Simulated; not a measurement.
# PtAs₂: how far functionals differ on the gap

Sperrylite (PtAs₂) (space group Pa3̄, No. 205); a = 5.966 Å. Every run used the same cell, in the unnamed code. The cell is the measured one.

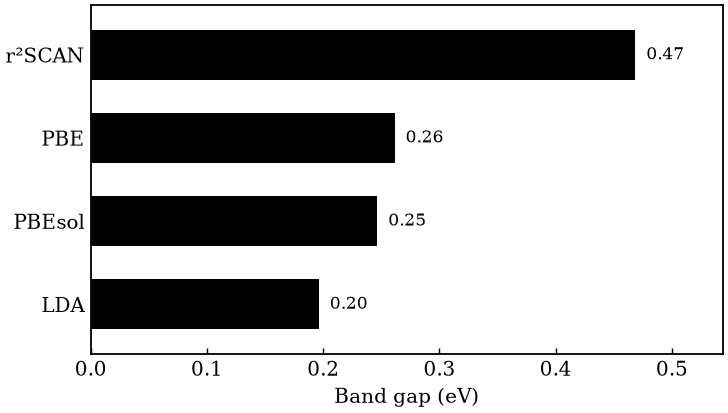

LDA gives the smallest gap, 0.20 eV, and r²SCAN the largest, 0.47 eV. Spin–orbit coupling is left out of all these runs; it would lower the gaps somewhat.

Values given without a source come from calculations.

Wall times in the study that this comes from, which may hold more runs than are used here (PBEsol, As2Pt, 12 atoms), all on 4 threads of Arm Neoverse V2, shared host:

| program | run | k-mesh | cutoff | dense mesh | runs | wall time |
| --- | --- | --- | --- | --- | --- | --- |
| unnamed code | SCF | 4×4×4 | 420 eV | – | 1 | 3.8 s |
| unnamed code | relaxation of atoms | 6×6×6 | 420 eV | – | 1 | 21 s |
| unnamed code | SCF, dense-mesh levels and bands, from a saved state | 6×6×6 | 420 eV | 8×8×8 | 1 | 34 s |
| unnamed code | SCF and states at listed k-points, from a saved state | 6×6×6 | 420 eV | – | 3 | 26 to 76 s each |
| BoltzTraP2 | BoltzTraP2 interpolation and integration | – | – | 8×8×8 | 1 | 3.4 s |
| unnamed code | relaxation of atoms and states at listed k-points | 6×6×6 | 420 eV | – | 6 | 21 to 65 s each |
| unnamed code | SCF | 6×6×6 | 420 eV | – | 1 | 6.3 s |
| unnamed code | DFPT phonons | 6×6×6 | 420 eV | – | 1 | 11 min |
